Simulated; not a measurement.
# SiC: infrared and Raman lines

Moissanite (SiC) in the hexagonal space group P6₃mc, a = 3.056 Å and c = 5.016 Å. Zone-centre modes computed with LDA by linear response (a plane-wave cutoff of 420 eV and 12 × 12 × 6 k-points), at the computed lattice constants. Each line is drawn with a width of 10 cm⁻¹, chosen for the plot; the lines are those of transverse modes, and the longitudinal ones of polar modes lie higher.

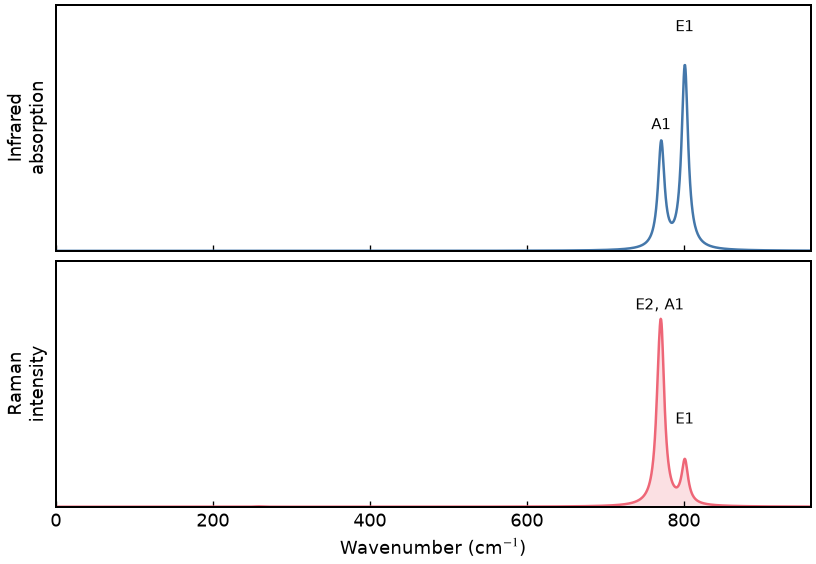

The primitive cell has four atoms, so there are 9 optical modes at the zone centre; they fall on six frequencies. The strongest infrared line is the E1 one at 801.3 cm⁻¹. In the Raman spectrum the A1 mode at 771.3 cm⁻¹ stands out. The crystal lacks a centre of inversion, which lets modes appear in both spectra: 771 and 801 cm⁻¹. The modes at 599 and 841 cm⁻¹ have next to no strength in either spectrum.

Cost of the run (DFPT phonons and Raman tensors, LDA, SiC, 4 atoms, k-mesh 12×12×6, cutoff 420 eV): 60 s of wall time on 4 threads of Intel Xeon 6975P-C (Granite Rapids), shared host.
